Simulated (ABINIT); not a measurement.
## LiF (Griceite): making up for missing bands

Aim: few bands, with and without a completion of the sum over empty states, for LiF (Griceite).

Calculated with ABINIT 10.8.3; PBE and many-body steps on it, plane waves.

### 1. The structure

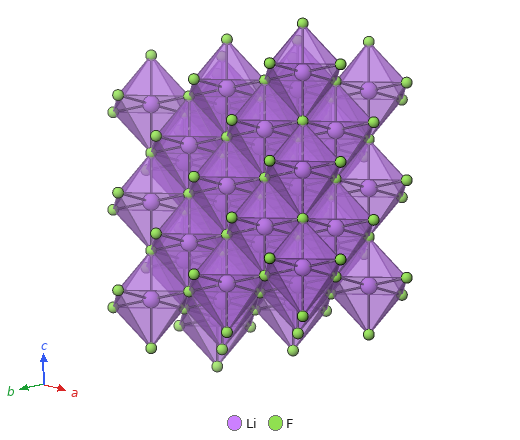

Start, viewed from a free direction; lithium purple, fluorine green. 1×2×2 cells are drawn. This picture shows the conventional cell, with its axes. Some periodic images of atoms are drawn too.

The cell and positions come from the Crystallography Open Database and are kept as given unless a step says otherwise.

### 2. Empty states on the mesh, 8×8×8 mesh, 150 bands

This step: ABINIT 10.8.3; DFT, PBE, plane waves, norm-conserving pseudopotentials.

The sums over transitions need many empty states on a uniform mesh; this step solves for them.

Input file run.abi:

```
acell 3*1.0 Angstrom
rprim 
  0.000000000000 2.014000000000 2.014000000000
  2.014000000000 0.000000000000 2.014000000000
  2.014000000000 2.014000000000 -0.000000000000
ntypat 2
znucl 3 9
natom 2
typat 1 2
xred 
  0.000000000000 0.000000000000 0.000000000000
  0.500000000000 0.500000000000 0.500000000000
pp_dirpath "pseudos"
pseudos "Li.upf, F.upf"
ecut 36
ngkpt 8 8 8
nshiftk 1
shiftk 0 0 0
kptopt 1
chksymbreak 0
irdden 1
istwfk *1
nband 150
prtvol 0
optdriver 6
gwr_task "HDIAGO"
paral_kgb 0
occopt 1
indata_prefix "in"
outdata_prefix "out"
tmpdata_prefix "tmp"
```

Launch:

```
$ OMP_NUM_THREADS=1 mpirun -n 4 abinit run.abi > log
```

What it wrote:

```text
.Version 10.8.3 of ABINIT. v10.8.2 released Aug 2026.

 Symmetries : space group Fm -3 m (#225); Bravais cF (face-center cubic)
[... echo of the input left out ...]
== DATASET  1 ==================================================================
-   mpi_nproc: 4, omp_nthreads: 1 (-1 if OMP is not activated)

--- !DatasetInfo
iteration_state: {dtset: 1, }
dimensions: {natom: 2, nkpt: 29, mband: 150, nsppol: 1, nspinor: 1, nspden: 1, mpw: 1158, }
cutoff_energies: {ecut:  36.0, pawecutdg:  -1.0, }
[...]
Direct band gap semiconductor
 Fundamental gap:     9.115 (eV)
   VBM:    -0.974 (eV) at k: [ 0.0000E+00,  0.0000E+00,  0.0000E+00]
   CBM:     8.141 (eV) at k: [ 0.0000E+00,  0.0000E+00,  0.0000E+00]
 Direct gap:         9.115 (eV) at k: [ 0.0000E+00,  0.0000E+00,  0.0000E+00]

== END DATASET(S) ==============================================================
================================================================================

 -outvars: echo values of variables after computation  --------
           etotal      0.0000000000E+00
            nband         150
             nkpt          29
          spgroup         225
 [... the other variables as echoed above ...]

 Calculation completed.
```

The job ended after 16 s (4 MPI ranks of Arm Neoverse V1, shared host; peak memory 0.53 GiB).

This step gave:

* gap: 9.115 eV
* k of the valence top: 0, 0, 0
* k of the conduction bottom: 0, 0, 0
* least direct gap: 9.115 eV
* k points computed: 29
* lowest point of the top converged band, above the valence top: 226.2936 eV

On this mesh the gap is 9.115 eV.

The density comes from a self-consistent run that is not shown.

### 3. Screening, 8×8×8 mesh, 142 bands, screening to 304.8 eV

The RPA dielectric matrix is built and inverted for each q.

This step: RPA screening on PBE, plane waves, norm-conserving pseudopotentials.

run.abi, as its differences from that of step 2:

```diff
@@ -20,10 +20,11 @@
 chksymbreak 0
-irdden 1
 istwfk *1
-nband 150
-prtvol 0
-optdriver 6
-gwr_task "HDIAGO"
-paral_kgb 0
 occopt 1
+irdwfk 1
+optdriver 3
+nband 142
+ecuteps 11.2
+inclvkb 2
+awtr 1
+symchi 1
 indata_prefix "in"
```

What it wrote:

```text
.Version 10.8.3 of ABINIT. v10.8.2 released Aug 2026.

 Symmetries : space group Fm -3 m (#225); Bravais cF (face-center cubic)
[... echo of the input left out ...]
== DATASET  1 ==================================================================
-   mpi_nproc: 4, omp_nthreads: 1 (-1 if OMP is not activated)

--- !DatasetInfo
iteration_state: {dtset: 1, }
dimensions: {natom: 2, nkpt: 29, mband: 142, nsppol: 1, nspinor: 1, nspden: 1, mpw: 1158, }
cutoff_energies: {ecut:  36.0, pawecutdg:  -1.0, }
electrons: {nelect:   1.00000000E+01, charge:   0.00000000E+00, occopt:   1.00000000E+00, tsmear:   1.00000000E-02, }

 SCREENING: Calculation of the susceptibility and dielectric matrices

 Based on a program developped by R.W. Godby, V. Olevano, G. Onida, and L. Reining.
 Incorporated in ABINIT by V. Olevano, G.-M. Rignanese, and M. Torrent.
.Using double precision arithmetic ; gwpc =  8

[... cell and pseudopotentials left out ...]
--------------------------------------------------------------------------------

 ==== K-mesh for the wavefunctions ====
 Number of points in the irreducible wedge :    29
[... list of points left out ...]
 Together with 48 symmetry operations and time-reversal symmetry
 yields   512 points in the full Brillouin Zone.

 ==== Q-mesh for the screening function ====
 Number of points in the irreducible wedge :    29
[... list of points left out ...]
 Together with 48 symmetry operations and time-reversal symmetry
 yields   512 points in the full Brillouin Zone.

 setmesh: FFT mesh size selected  =    24x   24x   24
          total number of points  =        13824

 vcoul_init : cutoff-mode = AUXILIARY_FUNCTION
 q-points for optical limit:   1
     1)      0.000010    0.000020    0.000030

- screening: taking advantage of time-reversal symmetry
- Maximum band index for partially occupied states nbvw = 5
- Remaining bands to be divided among processors   nbcw = 137
- Number of bands treated by each node ~34

 Number of electrons calculated from density =   10.0000; Expected =   10.0000
 average of density, n =  0.090697
 r_s =    1.3807
 omega_plasma =   29.0505 [eV]

 calculating chi0 at frequencies [eV] :
  1    0.000000E+00    0.000000E+00
  2    0.000000E+00    2.905047E+01

--------------------------------------------------------------------------------
  q-point number  1        q = ( 0.000000, 0.000000, 0.000000) [r.l.u.]
--------------------------------------------------------------------------------
[... chi0 elements left out ...]
 For q-point:  0.000010 0.000020 0.000030
  dielectric constant =   1.9653
  dielectric constant without local fields =   2.0785

  Average fulfillment of the sum rule on Im[epsilon] for q-point    1 :     88.63  [%]
[... wings left out ...]
  q-point number  2        q = ( 0.125000, 0.000000, 0.000000) [r.l.u.]
--------------------------------------------------------------------------------
[... chi0 elements left out ...]
  Average fulfillment of the sum rule on Im[epsilon] for q-point    2 :     98.12  [%]

 [... 27 further q-points ...]
```

The job ended after 5.9 min (4 MPI ranks; peak memory 1.6 GiB).

Numbers from this step:

| Quantity | Value |
| --- | --- |
| ε∞ with local fields, on this mesh, along the program's q direction | 1.965 |
| the same without local fields | 2.079 |
| plasma frequency | 29.05 eV |
| plane waves in the screening matrix | 181 |

Local fields lower ε∞ by 5 %.

### 4. 142 bands

The self-energy is evaluated for the states that the input lists, and the levels follow from it, in one-shot runs by the linearised quasiparticle equation.

This step: G0W0 on PBE, plane waves, norm-conserving pseudopotentials.

run.abi, as its differences from that of step 3:

```diff
@@ -23,8 +23,15 @@
 irdwfk 1
-optdriver 3
+optdriver 4
 nband 142
+gwcalctyp 0
+ecutsigx 36
+symsigma 1
+nkptgw 1
+kptgw 
+  0.0000000000 0.0000000000 0.0000000000
+bdgw 
+  3 9
 ecuteps 11.2
-inclvkb 2
-awtr 1
-symchi 1
+irdscr 1
+ppmodel 1
 indata_prefix "in"
```

What it wrote:

```text
.Version 10.8.3 of ABINIT. v10.8.2 released Aug 2026.

 Symmetries : space group Fm -3 m (#225); Bravais cF (face-center cubic)
[... echo of the input left out ...]
== DATASET  1 ==================================================================
-   mpi_nproc: 4, omp_nthreads: 1 (-1 if OMP is not activated)

--- !DatasetInfo
iteration_state: {dtset: 1, }
dimensions: {natom: 2, nkpt: 29, mband: 142, nsppol: 1, nspinor: 1, nspden: 1, mpw: 1158, }
cutoff_energies: {ecut:  36.0, pawecutdg:  -1.0, }
electrons: {nelect:   1.00000000E+01, charge:   0.00000000E+00, occopt:   1.00000000E+00, tsmear:   1.00000000E-02, }

 SIGMA: Calculation of the GW corrections

 Based on a program developped by R.W. Godby, V. Olevano, G. Onida, and L. Reining.
 Incorporated in ABINIT by V. Olevano, G.-M. Rignanese, and M. Torrent.
.Using double precision arithmetic ; gwpc =  8

[... cell and pseudopotentials left out ...]
--------------------------------------------------------------------------------

 ==== K-mesh for the wavefunctions ====
 Number of points in the irreducible wedge :    29
[... list of points left out ...]
 Together with 48 symmetry operations and time-reversal symmetry
 yields   512 points in the full Brillouin Zone.

 ==== Q-mesh for screening function ====
 Number of points in the irreducible wedge :    29
[... list of points left out ...]
 Together with 48 symmetry operations and time-reversal symmetry
 yields   512 points in the full Brillouin Zone.

 vcoul_init : cutoff-mode = AUXILIARY_FUNCTION
 q-points for optical limit:   1
     1)      0.000010    0.000020    0.000030
 setmesh: FFT mesh size selected  =    30x   30x   30
          total number of points  =        27000

 Number of electrons calculated from density =   10.0000; Expected =   10.0000
 average of density, n =  0.090697
 r_s =    1.3807
 omega_plasma =   29.0505 [eV]

 === KS Band Gaps ===
  >>>> For spin  1
   Minimum direct gap =   9.1146 [eV], located at k-point      :   0.0000  0.0000  0.0000
   Fundamental gap    =   9.1146 [eV], Top of valence bands at :   0.0000  0.0000  0.0000
                                       Bottom of conduction at :   0.0000  0.0000  0.0000
 SIGMA fundamental parameters:
 PLASMON POLE MODEL  1
 number of plane-waves for SigmaX                 1139
 number of plane-waves for SigmaC and W            181
 number of plane-waves for wavefunctions          1139
 number of bands                                   142
 number of independent spin polarizations            1
 number of spinorial components                      1
 number of k-points in IBZ                          29
 number of q-points in IBZ                          29
 number of symmetry operations                      48
 number of k-points in BZ                          512
 number of q-points in BZ                          512
 number of frequencies for dSigma/dE                 9
 frequency step for dSigma/dE [eV]                0.25
 number of omega for Sigma on real axis              0
 max omega for Sigma on real axis  [eV]           0.00
 zcut for avoiding poles [eV]                     0.10

 EPSILON^-1 parameters (SCR file):
 dimension of the eps^-1 matrix on file            181
 dimension of the eps^-1 matrix used               181
 number of plane-waves for wavefunctions          1139
 number of bands                                   142
 number of q-points in IBZ                          29
 number of frequencies                               2
 number of real frequencies                          1
 number of imag frequencies                          1

 matrix elements of self-energy operator (all in [eV])

 Perturbative Calculation

--- !SelfEnergy_ee
iteration_state: {dtset: 1, }
kpoint     : [   0.000,    0.000,    0.000, ]
spin       : 1
KS_gap     :    9.115
QP_gap     :   13.442
Delta_QP_KS:    4.327
data: !SigmaeeData |
     Band     E0 <VxcDFT>   SigX SigC(E0)      Z dSigC/dE  Sig(E)    E-E0       E
        3  -0.974 -23.053 -30.736   4.331   0.826  -0.211 -25.822  -2.769  -3.743
        4  -0.974 -23.053 -30.736   4.331   0.826  -0.211 -25.822  -2.769  -3.743
        5  -0.974 -23.053 -30.736   4.331   0.826  -0.211 -25.822  -2.769  -3.743
        6   8.141 -11.451  -6.603  -3.098   0.891  -0.123  -9.892   1.558   9.699
        7  23.017 -10.011  -3.078  -4.155   0.883  -0.132  -7.558   2.453  25.470
        8  23.017 -10.011  -3.078  -4.155   0.883  -0.132  -7.558   2.453  25.470
        9  23.017 -10.011  -3.078  -4.155   0.883  -0.132  -7.558   2.453  25.470

== END DATASET(S) ==============================================================
================================================================================

 -outvars: echo values of variables after computation  --------
           etotal      0.0000000000E+00
            nband         142
             nkpt          29
          spgroup         225
 [... the other variables as echoed above ...]

 Calculation completed.
```

Elapsed: 15 s, on 4 MPI ranks; peak memory 1.4 GiB; 59 s of CPU time.

Numbers from this step:

```yaml
g0w0_gap_on_the_points_computed: 13.44 eV
starting_gap_on_the_mesh: 9.115 eV
k_of_the_valence_top: 0, 0, 0
k_of_the_conduction_bottom: 0, 0, 0
z_at_the_valence_top: 0.826
z_at_the_conduction_bottom: 0.891
least_direct_g0w0_gap_on_the_computed_points: 13.44 eV
```

The gap on the mesh goes from 9.11 eV to 13.44 eV, a correction of +4.33 eV.

### 5. Screening, 8×8×8 mesh, 17 bands, screening to 304.8 eV

This step: RPA screening on PBE, plane waves, norm-conserving pseudopotentials.

run.abi, as its differences from that of step 4:

```diff
@@ -23,15 +23,8 @@
 irdwfk 1
-optdriver 4
-nband 142
-gwcalctyp 0
-ecutsigx 36
-symsigma 1
-nkptgw 1
-kptgw 
-  0.0000000000 0.0000000000 0.0000000000
-bdgw 
-  3 9
+optdriver 3
+nband 17
 ecuteps 11.2
-irdscr 1
-ppmodel 1
+inclvkb 2
+awtr 1
+symchi 1
 indata_prefix "in"
```

What it wrote:

```text
.Version 10.8.3 of ABINIT. v10.8.2 released Aug 2026.

 Symmetries : space group Fm -3 m (#225); Bravais cF (face-center cubic)
[... echo of the input left out ...]
== DATASET  1 ==================================================================
-   mpi_nproc: 4, omp_nthreads: 1 (-1 if OMP is not activated)

--- !DatasetInfo
iteration_state: {dtset: 1, }
dimensions: {natom: 2, nkpt: 29, mband: 17, nsppol: 1, nspinor: 1, nspden: 1, mpw: 1158, }
cutoff_energies: {ecut:  36.0, pawecutdg:  -1.0, }
electrons: {nelect:   1.00000000E+01, charge:   0.00000000E+00, occopt:   1.00000000E+00, tsmear:   1.00000000E-02, }

 SCREENING: Calculation of the susceptibility and dielectric matrices

 Based on a program developped by R.W. Godby, V. Olevano, G. Onida, and L. Reining.
 Incorporated in ABINIT by V. Olevano, G.-M. Rignanese, and M. Torrent.
.Using double precision arithmetic ; gwpc =  8

[... cell and pseudopotentials left out ...]
--------------------------------------------------------------------------------

 ==== K-mesh for the wavefunctions ====
 Number of points in the irreducible wedge :    29
[... list of points left out ...]
 Together with 48 symmetry operations and time-reversal symmetry
 yields   512 points in the full Brillouin Zone.

 ==== Q-mesh for the screening function ====
 Number of points in the irreducible wedge :    29
[... list of points left out ...]
 Together with 48 symmetry operations and time-reversal symmetry
 yields   512 points in the full Brillouin Zone.

 setmesh: FFT mesh size selected  =    24x   24x   24
          total number of points  =        13824

 vcoul_init : cutoff-mode = AUXILIARY_FUNCTION
 q-points for optical limit:   1
     1)      0.000010    0.000020    0.000030

- screening: taking advantage of time-reversal symmetry
- Maximum band index for partially occupied states nbvw = 5
- Remaining bands to be divided among processors   nbcw = 12
- Number of bands treated by each node ~3

 Number of electrons calculated from density =   10.0000; Expected =   10.0000
 average of density, n =  0.090697
 r_s =    1.3807
 omega_plasma =   29.0505 [eV]

 calculating chi0 at frequencies [eV] :
  1    0.000000E+00    0.000000E+00
  2    0.000000E+00    2.905047E+01

--------------------------------------------------------------------------------
  q-point number  1        q = ( 0.000000, 0.000000, 0.000000) [r.l.u.]
--------------------------------------------------------------------------------
[... chi0 elements left out ...]
 For q-point:  0.000010 0.000020 0.000030
  dielectric constant =   1.9420
  dielectric constant without local fields =   2.0292

  Average fulfillment of the sum rule on Im[epsilon] for q-point    1 :     21.58  [%]
[... wings left out ...]
  q-point number  2        q = ( 0.125000, 0.000000, 0.000000) [r.l.u.]
--------------------------------------------------------------------------------
[... chi0 elements left out ...]
  Average fulfillment of the sum rule on Im[epsilon] for q-point    2 :     53.83  [%]

 [... 27 further q-points ...]
```

Run time: 34 s. Hardware: 4 MPI ranks; peak memory 0.61 GiB.

Numbers from this step:

| Item | Value |
| --- | --- |
| ε∞ with local fields, on this mesh, along the program's q direction | 1.942 |
| the same without local fields | 2.029 |
| plasma frequency | 29.05 eV |
| plane waves in the screening matrix | 181 |

### 6. 17 bands

This step: G0W0 on PBE, plane waves, norm-conserving pseudopotentials.

run.abi, as its differences from that of step 5:

```diff
@@ -23,8 +23,15 @@
 irdwfk 1
-optdriver 3
+optdriver 4
 nband 17
+gwcalctyp 0
+ecutsigx 36
+symsigma 1
+nkptgw 1
+kptgw 
+  0.0000000000 0.0000000000 0.0000000000
+bdgw 
+  3 9
 ecuteps 11.2
-inclvkb 2
-awtr 1
-symchi 1
+irdscr 1
+ppmodel 1
 indata_prefix "in"
```

What it wrote:

```text
.Version 10.8.3 of ABINIT. v10.8.2 released Aug 2026.

 Symmetries : space group Fm -3 m (#225); Bravais cF (face-center cubic)
[... echo of the input left out ...]
== DATASET  1 ==================================================================
-   mpi_nproc: 4, omp_nthreads: 1 (-1 if OMP is not activated)

--- !DatasetInfo
iteration_state: {dtset: 1, }
dimensions: {natom: 2, nkpt: 29, mband: 17, nsppol: 1, nspinor: 1, nspden: 1, mpw: 1158, }
cutoff_energies: {ecut:  36.0, pawecutdg:  -1.0, }
electrons: {nelect:   1.00000000E+01, charge:   0.00000000E+00, occopt:   1.00000000E+00, tsmear:   1.00000000E-02, }

 SIGMA: Calculation of the GW corrections

 Based on a program developped by R.W. Godby, V. Olevano, G. Onida, and L. Reining.
 Incorporated in ABINIT by V. Olevano, G.-M. Rignanese, and M. Torrent.
.Using double precision arithmetic ; gwpc =  8

[... cell and pseudopotentials left out ...]
--------------------------------------------------------------------------------

 ==== K-mesh for the wavefunctions ====
 Number of points in the irreducible wedge :    29
[... list of points left out ...]
 Together with 48 symmetry operations and time-reversal symmetry
 yields   512 points in the full Brillouin Zone.

 ==== Q-mesh for screening function ====
 Number of points in the irreducible wedge :    29
[... list of points left out ...]
 Together with 48 symmetry operations and time-reversal symmetry
 yields   512 points in the full Brillouin Zone.

 vcoul_init : cutoff-mode = AUXILIARY_FUNCTION
 q-points for optical limit:   1
     1)      0.000010    0.000020    0.000030
 setmesh: FFT mesh size selected  =    30x   30x   30
          total number of points  =        27000

 Number of electrons calculated from density =   10.0000; Expected =   10.0000
[...]
number of q-points in BZ                          512
 number of frequencies for dSigma/dE                 9
 frequency step for dSigma/dE [eV]                0.25
 number of omega for Sigma on real axis              0
 max omega for Sigma on real axis  [eV]           0.00
 zcut for avoiding poles [eV]                     0.10

 EPSILON^-1 parameters (SCR file):
 dimension of the eps^-1 matrix on file            181
 dimension of the eps^-1 matrix used               181
 number of plane-waves for wavefunctions          1139
 number of bands                                    17
 number of q-points in IBZ                          29
 number of frequencies                               2
 number of real frequencies                          1
 number of imag frequencies                          1

 matrix elements of self-energy operator (all in [eV])

 Perturbative Calculation

--- !SelfEnergy_ee
iteration_state: {dtset: 1, }
kpoint     : [   0.000,    0.000,    0.000, ]
spin       : 1
KS_gap     :    9.115
QP_gap     :   13.318
Delta_QP_KS:    4.203
data: !SigmaeeData |
     Band     E0 <VxcDFT>   SigX SigC(E0)      Z dSigC/dE  Sig(E)    E-E0       E
        3  -0.974 -23.053 -30.736   5.083   0.826  -0.211 -25.200  -2.147  -3.121
        4  -0.974 -23.053 -30.736   5.083   0.826  -0.211 -25.200  -2.147  -3.121
        5  -0.974 -23.053 -30.736   5.083   0.826  -0.211 -25.200  -2.147  -3.121
        6   8.141 -11.451  -6.603  -2.545   0.893  -0.119  -9.394   2.057  10.197
        7  23.017 -10.011  -3.078  -3.342   0.877  -0.140  -6.861   3.150  26.167
        8  23.017 -10.011  -3.078  -3.342   0.877  -0.140  -6.861   3.150  26.167
        9  23.017 -10.011  -3.078  -3.342   0.877  -0.140  -6.861   3.150  26.167

== END DATASET(S) ==============================================================
================================================================================

 -outvars: echo values of variables after computation  --------
           etotal      0.0000000000E+00
            nband          17
             nkpt          29
          spgroup         225
 [... the other variables as echoed above ...]

 Calculation completed.
```

Elapsed: 4.1 s, on 4 MPI ranks; peak memory 0.68 GiB; 16 s of CPU time.

Numbers from this step:

```
G0W0 gap on the points computed              : 13.32 eV
starting gap on the mesh                     : 9.115 eV
k of the valence top                         : 0, 0, 0
k of the conduction bottom                   : 0, 0, 0
Z at the valence top                         : 0.826
Z at the conduction bottom                   : 0.893
least direct G0W0 gap on the computed points : 13.32 eV
```

Against G0W0 in ABINIT (8×8×8 mesh, 142 bands, screening to 304.8 eV, Godby-Needs plasmon pole), the gap moves by −0.124 eV.

(Part 1 of 2 ends here.)

[Paths, hosts, dates, memory and timing lines, banners, echoed tables and standing remarks are left out of the program output.]

[Logs are printed without paths, hosts, clocks, repeated set-up lines and the standing remarks that a program may print on its own settings, such as how far it seeks lower states.]

[Runs of the session that timed out or met a known fault of the program may be left out.]

[Hosts, paths, dates, database ids (printed as entryN), source tags and the programs' standing remarks are cut or masked in the printed files.]

[G0W0 gaps are taken among the corrected bands and points alone; a level outside them can change the order at an edge.]

[Where the unnamed code stands beside ABINIT at settings called matched, ABINIT's density can come from a denser mesh and the files from another edition; pairs whose starting gaps differed by over 0.03 eV were left out, so agreement reads better than it is.]
